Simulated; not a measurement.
**NH₂S (doublet): one geometry, many settings**

What do other methods and options give for NH₂S (doublet) at this geometry, and how long do they take?

The runs use an electronic-structure code, Gaussian basis; the settings change from run to run.

17 further runs of the same task are left out: 6 that didn't finish, 11 set aside as unsound or not needed.

**1. The geometry**

The geometry is a PBE0/def2-TZVP stationary point (not a proven minimum).

4 atoms, charge 0, spin multiplicity 2.

Atoms are counted from 1 here; the program's logs count them from 0.

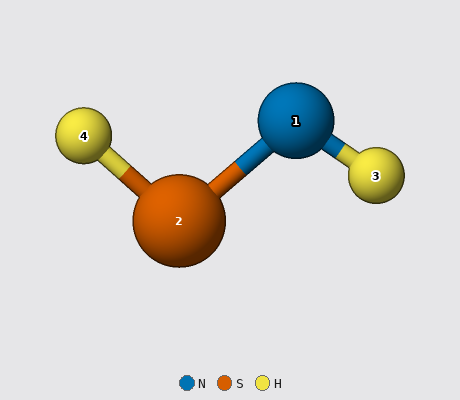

The structure; nitrogen blue, sulfur orange, hydrogen yellow; atoms are numbered from 1 in the order of the file.

Geometry (Å):

```xyz
4
H2NS
N     0.00000   -0.18782    1.09970
S     0.00000    0.09616   -0.50001
H     0.00000    0.74040    1.53123
H     0.00000   -1.18949   -0.90666
```

**2. CASCI(5,3)/STO-3G**

in.yaml reads:

```yaml
crystal:
  periodic: [false, false, false]
  atoms:
    - {symbol: N, position_ang: [0.000000, -0.187817, 1.099702]}
    - {symbol: S, position_ang: [0.000000, 0.096160, -0.500007]}
    - {symbol: H, position_ang: [0.000000, 0.740397, 1.531227]}
    - {symbol: H, position_ang: [0.000000, -1.189495, -0.906663]}
basis:
  gaussian: {orbitals: STO-3G}
magnetization: {spin_polarized: false, initial_magnetization: 1}
correlation: {active_space: {window: {electrons: 5, orbitals: 3}, fixed_orbitals: true}}
accuracy: high
scf: {lower_state_search: light}
```

Started as:

```bash
dft run in.yaml --threads 1 --pin off --events-out ev --progress --plain --max-ram 2393MiB
```

Log:

```text
Functional definition: HF
  name "HF"
  cite "Fock, Z. Phys. 61, 126 (1930) doi:10.1007/BF01340294"
  parent pbe
  exchange = exact_x
  correlation = 0
268 factors; integrals over basis functions are off by at most 1.2e-8 eV
mean field evaluation 1: about -12189.2353 eV, gradient 1.4e1 eV
mean field evaluation 2: about -12189.3040 eV, gradient 1.4e1 eV
mean field evaluation 4: about -12190.8240 eV, gradient 3.2e0 eV
mean field evaluation 8: about -12190.9807 eV, gradient 3.6e-2 eV
mean field evaluation 16: about -12187.4971 eV, gradient 2.8e1 eV
mean field -12190.98070809 eV, -448.0102776787 hartree, gradient 8.8e-9 eV, S^2 0.750000; 1 other end points of the search recorded, 0 dependent functions left out
reference -12190.98070809 eV, -448.0102776787 hartree; 13, 12 occupied and 3, 4 virtual orbitals, 268 factors
state -12190.98070809 eV, -448.0102776787 hartree
Total energy: -12190.98070809 eV, -448.0102776787 hartree
```

Run time: 0.06 s. Hardware: 1 thread of AMD EPYC 9R45, shared host.

From the report: 2 determinants; active occupations 2.00, 2.00, 1.00. With so small a space the active step adds no correlation: the energy is the mean field's.

**3. BCCD(T) on UHF/cc-pVDZ**

in.yaml reads:

```yaml
crystal:
  periodic: [false, false, false]
  atoms:
    - {symbol: N, position_ang: [0.000000, -0.187817, 1.099702]}
    - {symbol: S, position_ang: [0.000000, 0.096160, -0.500007]}
    - {symbol: H, position_ang: [0.000000, 0.740397, 1.531227]}
    - {symbol: H, position_ang: [0.000000, -1.189495, -0.906663]}
basis:
  gaussian: {orbitals: cc-pVDZ}
magnetization: {spin_polarized: true, initial_magnetization: 1}
correlation: {method: bccd_t, electrons: outside_noble_gas, diis_vectors: 4}
output: {forces: true}
```

Launched as before.

Log:

```text
Functional definition: HF
  name "HF"
  cite "Fock, Z. Phys. 61, 126 (1930) doi:10.1007/BF01340294"
  parent pbe
  exchange = exact_x
  correlation = 0
417 factors; integrals over basis functions are off by at most 1.5e-3 eV
mean field evaluation 1: about -12327.1170 eV, gradient 1.8e1 eV
mean field evaluation 2: about -12327.1645 eV, gradient 1.8e1 eV
mean field evaluation 4: about -12329.0082 eV, gradient 2.5e0 eV
mean field evaluation 8: about -12329.2469 eV, gradient 3.0e-1 eV
mean field evaluation 16: about -12327.1188 eV, gradient 1.8e1 eV
mean field evaluation 32: about -12325.8509 eV, gradient 5.9e0 eV
mean field evaluation 64: about -12326.3711 eV, gradient 1.2e-1 eV
mean field -12329.24980040 eV, -453.0915730990 hartree, gradient 2.9e-6 eV, S^2 0.765001; 2 other end points of the search recorded, 0 dependent functions left out
determinant -12329.24980040 eV, -453.0915730990 hartree, with singles and doubles -12337.66428813 eV, -453.4007998195 hartree
determinant -12326.37154053 eV, -452.9857989997 hartree, with singles and doubles -12334.58942635 eV, -453.2878007335 hartree
6 core orbitals not correlated: weight in the atoms' cores, before any rotation towards them, 1.000 or more for the frozen orbitals, at most 0.000 for the correlated occupied ones
reference -12329.24980040 eV, -453.0915730990 hartree; 7, 6 occupied and 29, 30 virtual orbitals, 417 factors
second order -7.53987580 eV of doubles, -0.00000000 eV of singles
cycle   1  -8.39139127 eV  change    2.3e-2 eV  update   1.2e-2
cycle   2  -8.39487290 eV  change   -3.5e-3 eV  update   4.1e-3
cycle   3  -8.39402084 eV  change    8.5e-4 eV  update   2.3e-3
cycle   4  -8.39172437 eV  change    2.3e-3 eV  update   1.4e-3
cycle   5  -8.39231533 eV  change   -5.9e-4 eV  update   5.6e-4
cycle   6  -8.39222751 eV  change    8.8e-5 eV  update   1.8e-4
cycle   7  -8.39227035 eV  change   -4.3e-5 eV  update   5.1e-5
cycle   8  -8.39226528 eV  change    5.1e-6 eV  update   2.0e-5
cycle   9  -8.39225984 eV  change    5.4e-6 eV  update   7.7e-6
cycle  10  -8.39225996 eV  change   -1.1e-7 eV  update   3.8e-6
cycle  11  -8.39225835 eV  change    1.6e-6 eV  update   1.6e-6
cycle  12  -8.39225819 eV  change    1.6e-7 eV  update   7.1e-7
perturbative correction -0.26528893 eV, -0.0097491882 hartree
the calculation of the forces begins
Total energy: -12337.90734752 eV, -453.4097320872 hartree
Atom 0 at     0.000000    -0.187817     1.099702 Å, force    -0.000000    -0.917622     1.640902 eV/Å
Atom 1 at     0.000000     0.096160    -0.500007 Å, force    -0.000000     0.682074    -1.699934 eV/Å
Atom 2 at     0.000000     0.740397     1.531227 Å, force    -0.000000     0.516036     0.122388 eV/Å
Atom 3 at     0.000000    -1.189495    -0.906663 Å, force    -0.000000    -0.280488    -0.063356 eV/Å
Dipole moment:     0.000000     0.129494    -0.191548 e Å
```

Wall time 1.9 s (1 thread of AMD EPYC 9R45, shared host).

From the report: ⟨S²⟩ of the determinant 0.765 (pure doublet: 0.75); correlation -8.6575 eV; largest double amplitude 0.04.

**4. MRCISD+Q(relaxed)(5,8)/6-31G**

in.yaml reads:

```yaml
crystal:
  periodic: [false, false, false]
  atoms:
    - {symbol: N, position_ang: [0.000000, -0.187817, 1.099702]}
    - {symbol: S, position_ang: [0.000000, 0.096160, -0.500007]}
    - {symbol: H, position_ang: [0.000000, 0.740397, 1.531227]}
    - {symbol: H, position_ang: [0.000000, -1.189495, -0.906663]}
basis:
  gaussian: {orbitals: 6-31G}
magnetization: {spin_polarized: false, initial_magnetization: 1}
hamiltonian: {pseudopotentials: {relativity: scalar}}
correlation: {method: fic_mrcisd_q_relaxed, electrons: outside_noble_gas, active_space: {window: {electrons: 5, orbitals: 8}}}
scf: {lower_state_search: off}
```

Launched as before.

Log:

```text
Functional definition: HF
  name "HF"
  cite "Fock, Z. Phys. 61, 126 (1930) doi:10.1007/BF01340294"
  parent pbe
  exchange = exact_x
  correlation = 0
these checks for a lower state are left out or cut short: stability, starts, cluster_reference, orbital_swaps, neighbouring_geometries, increment
337 factors; integrals over basis functions are off by at most 2.9e-4 eV
mean field evaluation 1: about -12351.0036 eV, gradient 2.2e1 eV
mean field evaluation 2: about -12351.0070 eV, gradient 2.2e1 eV
mean field evaluation 4: about -12352.8519 eV, gradient 2.5e0 eV
mean field evaluation 8: about -12353.0528 eV, gradient 1.6e-1 eV
mean field -12353.05300666 eV, -453.9663247945 hartree, gradient 3.0e-6 eV, S^2 0.750000; 0 other end points of the search recorded, 0 dependent functions left out
reference -12353.05300666 eV, -453.9663247945 hartree; 13, 12 occupied and 13, 14 virtual orbitals, 337 factors
state -12354.40600296 eV, -454.0160464918 hartree
contracted CI cycle   1: correlation -0.00000000 eV, -0.0000000000 hartree, residual 1.44e1 eV
contracted CI cycle   2: correlation -3.05372499 eV, -0.1122223235 hartree, residual 2.89e0 eV
contracted CI cycle   3: correlation -3.18609416 eV, -0.1170868007 hartree, residual 1.23e0 eV
contracted CI cycle   4: correlation -3.20847195 eV, -0.1179091692 hartree, residual 5.43e-1 eV
contracted CI cycle   5: correlation -3.21279636 eV, -0.1180680886 hartree, residual 2.45e-1 eV
contracted CI cycle   6: correlation -3.21389217 eV, -0.1181083586 hartree, residual 1.07e-1 eV
contracted CI cycle   7: correlation -3.21411953 eV, -0.1181167143 hartree, residual 6.00e-2 eV
contracted CI cycle   8: correlation -3.21417059 eV, -0.1181185904 hartree, residual 2.95e-2 eV
contracted CI cycle   9: correlation -3.21418479 eV, -0.1181191125 hartree, residual 1.17e-2 eV
contracted CI cycle  10: correlation -3.21418733 eV, -0.1181192056 hartree, residual 4.81e-3 eV
contracted CI cycle  11: correlation -3.21418774 eV, -0.1181192207 hartree, residual 2.01e-3 eV
contracted CI cycle  12: correlation -3.21418781 eV, -0.1181192234 hartree, residual 8.28e-4 eV
state -12354.40600296 eV, -454.0160464918 hartree; corrected -12357.81005458 eV, -454.1411430813 hartree
Total energy: -12357.81005458 eV, -454.1411430813 hartree
Relativity: scalar
Checks for a lower state left out: stability, starts, cluster_reference, orbital_swaps, neighbouring_geometries, increment
```

Run time: 1.6 s. Hardware: 1 thread of AMD EPYC 9R45, shared host.

From the report: 784 determinants; active occupations 1.98, 1.96, 1.01, 0.04, 0.01, 0.00, 0.00, 0.00.

**5. BCCD(T) on UHF/cc-pVDZ**

in.yaml reads:

```yaml
crystal:
  periodic: [false, false, false]
  atoms:
    - {symbol: N, position_ang: [0.000000, -0.187817, 1.099702]}
    - {symbol: S, position_ang: [0.000000, 0.096160, -0.500007]}
    - {symbol: H, position_ang: [0.000000, 0.740397, 1.531227]}
    - {symbol: H, position_ang: [0.000000, -1.189495, -0.906663]}
basis:
  gaussian: {orbitals: cc-pVDZ}
magnetization: {spin_polarized: true, initial_magnetization: 1}
correlation: {method: bccd_t, electrons: outside_noble_gas}
scf: {lower_state_search: full}
```

The command is unchanged.

Log:

```text
Functional definition: HF
  name "HF"
  cite "Fock, Z. Phys. 61, 126 (1930) doi:10.1007/BF01340294"
  parent pbe
  exchange = exact_x
  correlation = 0
417 factors; integrals over basis functions are off by at most 1.5e-3 eV
mean field evaluation 1: about -12327.1170 eV, gradient 1.8e1 eV
mean field evaluation 2: about -12327.1645 eV, gradient 1.8e1 eV
mean field evaluation 4: about -12329.0082 eV, gradient 2.5e0 eV
mean field evaluation 8: about -12329.2469 eV, gradient 3.0e-1 eV
mean field evaluation 16: about -12327.1188 eV, gradient 1.8e1 eV
mean field evaluation 32: about -12294.6566 eV, gradient 4.0e1 eV
mean field evaluation 64: about -12324.3540 eV, gradient 1.9e-1 eV
mean field evaluation 96: about -12329.1706 eV, gradient 8.4e-1 eV
mean field evaluation 128: about -12325.3929 eV, gradient 1.9e1 eV
mean field -12329.24980040 eV, -453.0915730990 hartree, gradient 2.9e-6 eV, S^2 0.765001; 6 other end points of the search recorded, 0 dependent functions left out
determinant -12329.24980040 eV, -453.0915730990 hartree, with singles and doubles -12337.66428813 eV, -453.4007998195 hartree
determinant -12326.37154053 eV, -452.9857989997 hartree, with singles and doubles -12334.58942635 eV, -453.2878007335 hartree
6 core orbitals not correlated: weight in the atoms' cores, before any rotation towards them, 1.000 or more for the frozen orbitals, at most 0.000 for the correlated occupied ones
reference -12329.24980040 eV, -453.0915730990 hartree; 7, 6 occupied and 29, 30 virtual orbitals, 417 factors
second order -7.53987580 eV of doubles, -0.00000000 eV of singles
cycle   1  -8.39139120 eV  change    2.3e-2 eV  update   1.2e-2
cycle   2  -8.39487295 eV  change   -3.5e-3 eV  update   4.1e-3
cycle   3  -8.39402084 eV  change    8.5e-4 eV  update   2.3e-3
cycle   4  -8.39172426 eV  change    2.3e-3 eV  update   1.4e-3
cycle   5  -8.39231536 eV  change   -5.9e-4 eV  update   5.6e-4
cycle   6  -8.39223721 eV  change    7.8e-5 eV  update   1.8e-4
cycle   7  -8.39226114 eV  change   -2.4e-5 eV  update   4.9e-5
cycle   8  -8.39225895 eV  change    2.2e-6 eV  update   1.6e-5
cycle   9  -8.39225919 eV  change   -2.3e-7 eV  update   5.4e-6
perturbative correction -0.26528902 eV, -0.0097491916 hartree
Total energy: -12337.90734861 eV, -453.4097321273 hartree
```

Wall time 1 s (1 thread of AMD EPYC 9R45, shared host).

From the report: ⟨S²⟩ of the determinant 0.765 (pure doublet: 0.75); correlation -8.6575 eV; largest double amplitude 0.04.

[end of part 1 of 2]
